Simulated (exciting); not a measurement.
```
CELL_PARAMETERS angstrom
2.90839 0.00000 0.00000
0.00000 2.90839 0.00000
0.00000 0.00000 4.10343
ATOMIC_POSITIONS crystal
Si 0.50000 0.50000 0.50000
Mg 0.00000 0.00000 0.00000
```

Space group P4/mmm; a structure from a database of computed crystals, not necessarily the ambient phase.

The calculation used Kohn-Sham DFT of a periodic cell, PBEsol, all-electron LAPW+lo, shipped species files (exciting sodium).

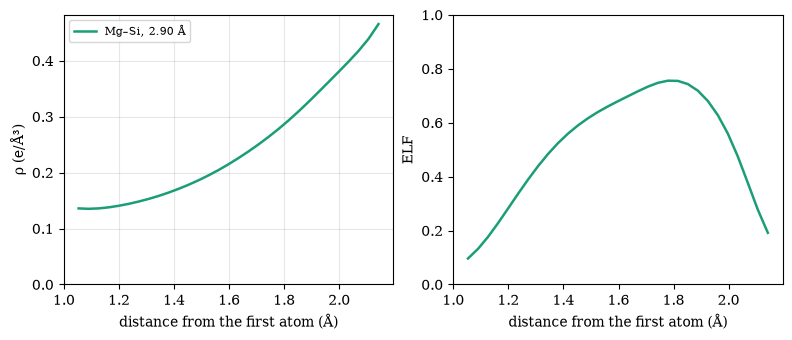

MgSi. Electron density and electron localisation function along straight lines between neighbouring atoms. The curves leave out the atomic cores.

The calculation treats all electrons.

**What can be read from the curves?**

Mg–Si (2.90 Å): the density is about 0.18 e/Å³ at the midpoint, with its minimum of 0.14 e/Å³ about 1.1 Å from Mg; the ELF peaks at about 0.75 in the valence shell of Si, 1.1 Å from its nucleus, and is about 0.60 at the midpoint.

Run time: the PBEsol single point behind this (2 atoms in its input) needed 89 s on one thread of Arm Neoverse V1. Launch command: `OMP_NUM_THREADS=1 exciting_smp`. The host was shared with other jobs, which can slow a run.
